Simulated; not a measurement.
**One crystal, many levels of theory: CsSn2Br5 (I4/mcm)**

Wanted: a ladder of band gaps for CsSn2Br5 (I4/mcm), from density functionals to G0W0.

Calculated with an electronic-structure code; density functionals, hybrids and G0W0, plane waves, PAW.

**What was measured.**

- Gap 3.2 eV: optical gap from absorption edge; UV-vis absorption spectroscopy; film (“Versatile vapor phase deposition approach to cesium tin bromide materials CsSnBr3, CsSn2Br5 and Cs2SnBr6”, 2020, pmc:9055831).

Report form: the programs' logs are mostly left out.

In doubt: masses and optical values from hybrid runs of this build are listed as unsure (steps 7, 8), which bears on the screening that GW takes from such a start.

### 1. Set-up

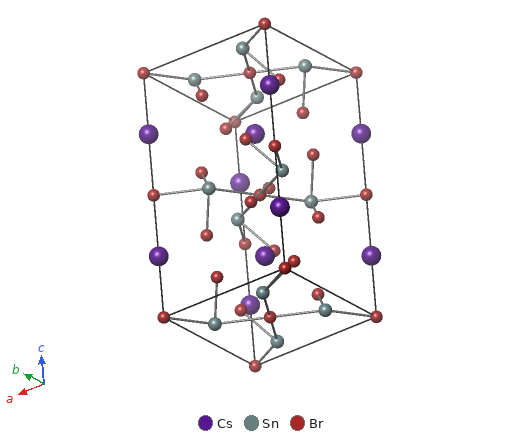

The starting structure, seen from a free direction (caesium purple, tin teal, bromine red). This picture shows the conventional cell, with its axes. Some periodic images of atoms are drawn too.

The cell and positions come from the Crystallography Open Database and are kept as given unless a step says otherwise. Spin-orbit coupling is left out unless a step names it. The default PAW set here is soft_2. Its files were made with PBE.

### 2. LDA on the 4×4×4 mesh

Levels along a band path and on the mesh show where this functional puts the band edges.

This step: DFT, LDA, plane waves, PAW.

File input.yaml:

```yaml
crystal:
  lattice:
    - [-4.2415, 4.2415, 7.64]
    - [4.2415, -4.2415, 7.64]
    - [4.2415, 4.2415, -7.64]
  atoms:
    - { symbol: Cs, position: [0.75, 0.75, 0.0] }
    - { symbol: Cs, position: [0.25, 0.25, 0.0] }
    - { symbol: Sn, position: [0.8191, 0.3191, 0.1382] }
    - { symbol: Sn, position: [0.3191, 0.1809, 0.5] }
    - { symbol: Sn, position: [0.1809, 0.6809, 0.8618] }
    - { symbol: Sn, position: [0.6809, 0.8191, 0.5] }
    - { symbol: Br, position: [0.5, 0.5, 0.0] }
    - { symbol: Br, position: [0.0, 0.0, 0.0] }
    - { symbol: Br, position: [0.7886, 0.2886, 0.8204] }
    - { symbol: Br, position: [0.2886, 0.4682, 0.5] }
    - { symbol: Br, position: [0.4682, 0.9682, 0.1796] }
    - { symbol: Br, position: [0.9682, 0.7886, 0.5] }
    - { symbol: Br, position: [0.7114, 0.5318, 0.5] }
    - { symbol: Br, position: [0.2114, 0.7114, 0.1796] }
    - { symbol: Br, position: [0.0318, 0.2114, 0.5] }
    - { symbol: Br, position: [0.5318, 0.0318, 0.8204] }
kpoints:
  mp_grid: { grid: [4, 4, 4] }
  band_path:
    path:
      - [[0.0, 0.0, 0.0], [0.0, 0.0, 0.5], [0.25, 0.25, 0.25], [0.0, 0.5, 0.0], [0.0, 0.0, 0.0], [0.5, 0.5, -0.5], [0.32705348, 0.67294652, -0.32705348]]
      - [[-0.32705348, 0.32705348, 0.32705348], [0.0, 0.0, 0.0]]
      - [[0.0, 0.0, 0.5], [-0.15410695, 0.15410695, 0.5]]
      - [[0.5, 0.5, -0.15410695], [0.5, 0.5, -0.5]]
    npoints: 10
hamiltonian:
  xc: lda
scf:
  occupations: { method: fermi_dirac, width: 0.02 }
  n_extra_bands: 9
output:
  eigenvalues: true
  write_density: true
  write_potential: true
  elf: true
  volumetric_format: npy
```

The run is started by

```bash
> dft run input.yaml --threads 3 --pin off --max-ram 92160MiB --backend cuda --events-out ev --progress --plain --runs-dir out --devices 1 --max-vram 13GiB  # rebuilt from the run's record
```

It took 9.7 s on 1 × NVIDIA H100 80GB HBM3 (shared by 6 runs) with 3 threads of AMD EPYC 7R13 (Zen 3), shared host; peak memory 1.3 GiB.

This step gave:

```
filled bands         : 72
gap                  : 2.242 eV
valence top at       : k = (0.500, 0.500, -0.223)
conduction bottom at : M
least direct gap     : 2.471 eV
```

Over mesh and path the gap is 2.242 eV, from k = (0.500, 0.500, -0.223) to k = (0.500, 0.500, -0.500). The least direct gap found is 2.471 eV, at k = (0.500, 0.500, -0.465). On the 4×4×4 mesh alone the same run gives 2.245 eV, so that mesh misses an edge of LDA: 2.245 − 2.242 = +0.003 eV.

### 3. LDA+SOC on the 4×4×4 mesh

This run has two-component orbitals with spin-orbit coupling.

This step: DFT, LDA with spin-orbit coupling, plane waves, PAW.

input.yaml, the sections that differ from step 2:

```yaml
kpoints:
  mp_grid: { grid: [4, 4, 4] }
  band_path:
    path:
      - [0.0, 0.0, 0.0]
      - [0.0, 0.0, 0.5]
      - [0.25, 0.25, 0.25]
      - [0.0, 0.5, 0.0]
      - [0.5, 0.5, -0.5]
      - [0.32705348, 0.67294652, -0.32705348]
      - [-0.32705348, 0.32705348, 0.32705348]
      - [-0.15410695, 0.15410695, 0.5]
      - [0.5, 0.5, -0.22328556]
      - [0.5, 0.5, -0.465410695]
    npoints: 1
scf:
  occupations: { method: fixed }
  n_extra_bands: 18
magnetization:
  noncollinear: true
  spin_orbit: true
output:
  eigenvalues: true
# crystal, hamiltonian: as in step 2
```

Elapsed: 7.9 s, on 1 × NVIDIA H100 80GB HBM3 (shared by 6 runs) with 3 threads; peak memory 1.8 GiB; 16 s of CPU time.

Numbers from this step:

| Item | Value |
| --- | --- |
| gap | 2.171 eV |
| valence top at | k = (0.500, 0.500, -0.223) |
| conduction bottom at | M |
| least direct gap | 2.348 eV |

Over mesh and listed points the gap is 2.171 eV, from k = (0.500, 0.500, -0.223) to k = (0.500, 0.500, -0.500). The least direct gap found is 2.348 eV, at k = (0.500, 0.500, -0.500). On the 4×4×4 mesh alone the same run gives 2.174 eV, so that mesh misses an edge of LDA+SOC: 2.174 − 2.171 = +0.003 eV. LDA+SOC against LDA: 2.171 − 2.242 = −0.071 eV, with the same mesh, set of files (read in its fully relativistic form for the spin-orbit run) and cutoff, and both edges at the same k points. The spin-orbit run sees mesh and listed points alone, so its gap is an upper bound: the coupling can move an edge off these points, and the change over the zone, its sign included where it is small, is not known.

### 4. HSE06 on the 4×4×4 mesh

HSE06 mixes in a quarter of exact exchange at short range.

This step: DFT, HSE06, plane waves, PAW.

Changes to input.yaml since step 3:

```diff
@@ -38,10 +38,11 @@
 hamiltonian:
-  xc: lda
+  xc: hse06
 scf:
   occupations: { method: fixed }
-  n_extra_bands: 18
-magnetization:
-  noncollinear: true
-  spin_orbit: true
+  n_extra_bands: 9
 output:
   eigenvalues: true
+  write_density: true
+  write_potential: true
+  elf: true
+  volumetric_format: npy
```

It took 4.6 min on 1 × NVIDIA H100 80GB HBM3 (shared by 6 runs) with 3 threads; peak memory 3 GiB; 11 min of CPU time.

Numbers from this step:

```yaml
gap: 3.103 eV
valence_top_at: k = (0.500, 0.500, -0.223)
conduction_bottom_at: M
least_direct_gap: 3.322 eV
exact_exchange_fraction: 0.25
```

Over mesh and listed points the gap is 3.103 eV, from k = (0.500, 0.500, -0.223) to k = (0.500, 0.500, -0.500). The least direct gap found is 3.322 eV, at k = (0.500, 0.500, -0.500). On the 4×4×4 mesh alone the same run gives 3.107 eV, so that mesh misses an edge of HSE06: 3.107 − 3.103 = +0.004 eV. HSE06 against LDA: 3.103 − 2.242 = +0.861 eV, with the same mesh, files and cutoff, and both edges at the same k points.

### 5. PBE0 on the 4×4×4 mesh

PBE0 mixes in a quarter of exact exchange at all distances.

This step: DFT, PBE0, plane waves, PAW.

Changes to input.yaml since step 4:

```diff
@@ -38,3 +38,3 @@
 hamiltonian:
-  xc: hse06
+  xc: pbe0
 scf:
```

Elapsed: 4.8 min, on 1 × NVIDIA H100 80GB HBM3 (shared by 6 runs) with 3 threads; peak memory 3.1 GiB; 11 min of CPU time.

This step gave:

| Quantity | Value |
| --- | --- |
| gap | 3.778 eV |
| valence top at | k = (0.500, 0.500, -0.223) |
| conduction bottom at | M |
| least direct gap | 3.999 eV |
| exact-exchange fraction | 0.25 |

Over mesh and listed points the gap is 3.778 eV, from k = (0.500, 0.500, -0.223) to k = (0.500, 0.500, -0.500). The least direct gap found is 3.999 eV, at k = (0.500, 0.500, -0.500). On the 4×4×4 mesh alone the same run gives 3.782 eV, so that mesh misses an edge of PBE0: 3.782 − 3.778 = +0.004 eV. PBE0 against HSE06: 3.778 − 3.103 = +0.675 eV, with the same mesh, files and cutoff, and both edges at the same k points.

### 6. G0W0@LDA, 2×2×2 mesh, 1065 empty bands, screening to 90 eV

G0W0 replaces the xc potential by a self-energy built once from the orbitals of the start. Levels are corrected in the window of bands that the input names, at points of the mesh.

This step: G0W0 on LDA, plane waves, PAW.

Changes to input.yaml since step 5:

```diff
@@ -23,26 +23,12 @@
 kpoints:
-  mp_grid: { grid: [4, 4, 4] }
-  band_path:
-    path:
-      - [0.0, 0.0, 0.0]
-      - [0.0, 0.0, 0.5]
-      - [0.25, 0.25, 0.25]
-      - [0.0, 0.5, 0.0]
-      - [0.5, 0.5, -0.5]
-      - [0.32705348, 0.67294652, -0.32705348]
-      - [-0.32705348, 0.32705348, 0.32705348]
-      - [-0.15410695, 0.15410695, 0.5]
-      - [0.5, 0.5, -0.22328556]
-      - [0.5, 0.5, -0.465410695]
-    npoints: 1
+  mp_grid: { grid: [2, 2, 2] }
 hamiltonian:
-  xc: pbe0
+  xc: lda
 scf:
   occupations: { method: fixed }
-  n_extra_bands: 9
-output:
-  eigenvalues: true
-  write_density: true
-  write_potential: true
-  elf: true
-  volumetric_format: npy
+gw:
+  n_empty_bands: 1065
+  ecut_chi: 90.0
+  qp_bands: [v4, c4]
+  qp_kpoints: band_edges
+  screening: { model: contour_deformation }
```

It took 31 s on 1 × NVIDIA H100 80GB HBM3 (shared by 6 runs) with 3 threads; peak memory 3.2 GiB; 44 s of CPU time.

Numbers from this step:

```yaml
bands_summed: 1137
rpa_eps_infinity_on_this_mesh_eigenvalues: 3.628, 5.141, 5.141
plane_waves_in_the_screening_matrix: 1071
g0w0_gap_over_the_corrected_points: 3.569 eV
k_of_the_valence_top: 0, 0, -0.5
k_of_the_conduction_bottom: -0.5, -0.5, -0.5
starting_gap_on_the_mesh: 2.291 eV
z_at_the_valence_top: 0.7621
z_at_the_conduction_bottom: 0.7891
least_direct_g0w0_gap_over_the_corrected_points: 3.753 eV
```

Over all 4 irreducible mesh points the G0W0 gap is 3.569 eV, from k = (0.000, 0.000, -0.500) to k = (-0.500, -0.500, -0.500). The LDA gap of this run on the mesh is 2.291 eV. Other states bound it: the two that bound the G0W0 gap lie 2.314 eV apart in LDA, so state for state the correction is 3.569 − 2.314 = +1.255 eV, while gap against gap it is 3.569 − 2.291 = +1.278 eV.

### 7. G0W0@HSE06, 2×2×2 mesh, 1065 empty bands, screening to 90 eV

This step: G0W0 on HSE06, plane waves, PAW.

Changes to input.yaml since step 6:

```diff
@@ -25,3 +25,3 @@
 hamiltonian:
-  xc: lda
+  xc: hse06
 scf:
```

Wall time 2.9 min (1 × NVIDIA H100 80GB HBM3 (shared by 6 runs) with 3 threads); peak memory 3.5 GiB; 4.4 min of CPU time.

This step gave:

```
bands summed                                    : 1137
RPA ε∞ on this mesh (eigenvalues)               : 3.076, 3.997, 3.997
plane waves in the screening matrix             : 1071
G0W0 gap over the corrected points              : 3.985 eV
k of the valence top                            : 0, 0, -0.5
k of the conduction bottom                      : -0.5, -0.5, -0.5
starting gap on the mesh                        : 3.166 eV
Z at the valence top                            : 0.7981
Z at the conduction bottom                      : 0.8184
least direct G0W0 gap over the corrected points : 4.175 eV
```

Over all 4 irreducible mesh points the G0W0 gap is 3.985 eV, from k = (0.000, 0.000, -0.500) to k = (-0.500, -0.500, -0.500). The HSE06 gap of this run on the mesh is 3.166 eV. The two states that bound the G0W0 gap lie that far apart at the start, so the correction of the gap is 3.985 − 3.166 = +0.819 eV. G0W0@HSE06 against G0W0@LDA with 1137 bands: 3.985 − 3.569 = +0.416 eV, with the same mesh, files and cutoffs, and both edges at the same k points.

### 8. G0W0@PBE0, 2×2×2 mesh, 1065 empty bands, screening to 90 eV

This step: G0W0 on PBE0, plane waves, PAW.

Changes to input.yaml since step 7:

```diff
@@ -25,3 +25,3 @@
 hamiltonian:
-  xc: hse06
+  xc: pbe0
 scf:
```

It took 2.9 min on 1 × NVIDIA H100 80GB HBM3 (shared by 6 runs) with 3 threads; peak memory 3.6 GiB.

Numbers from this step:

| Item | Value |
| --- | --- |
| bands summed | 1137 |
| RPA ε∞ on this mesh (eigenvalues) | 2.934, 3.686, 3.686 |
| plane waves in the screening matrix | 1071 |
| G0W0 gap over the corrected points | 4.195 eV |
| k of the valence top | 0, 0, -0.5 |
| k of the conduction bottom | -0.5, -0.5, -0.5 |
| starting gap on the mesh | 3.848 eV |
| Z at the valence top | 0.8131 |
| Z at the conduction bottom | 0.8315 |
| least direct G0W0 gap over the corrected points | 4.385 eV |

Over all 4 irreducible mesh points the G0W0 gap is 4.195 eV, from k = (0.000, 0.000, -0.500) to k = (-0.500, -0.500, -0.500). The PBE0 gap of this run on the mesh is 3.848 eV. The two states that bound the G0W0 gap lie that far apart at the start, so the correction of the gap is 4.195 − 3.848 = +0.347 eV. G0W0@PBE0 against G0W0@HSE06 with 1137 bands: 4.195 − 3.985 = +0.210 eV, with the same mesh, files and cutoffs, and both edges at the same k points.

(Part 1 of 2 ends here.)

[Paths, hosts, dates, memory and timing lines, banners, echoed tables and standing remarks are left out of the program output.]

[Logs are printed without paths, hosts, clocks, repeated set-up lines and the standing remarks that a program may print on its own settings, such as how far it seeks lower states.]

[Runs of the session that timed out or met a known fault of the program may be left out.]

[Cells called generated may have been cut or substituted from an entry of the Crystallography Open Database or the Materials Project.]

[Hosts, paths, dates, database ids (printed as entryN), source tags and the programs' standing remarks are cut or masked in the printed files.]

[Where an RPA ε∞ is given, it is that of the G0W0 mesh and is not shown converged in it. Names of k-points follow the symmetry that the program found, which can be lower than the space group named. Band edges on a path are those of the sampled points; other points can move an edge, and change direct to indirect where valleys lie close.]

[Hybrid gaps are those of their k-mesh and are not shown converged in it.]
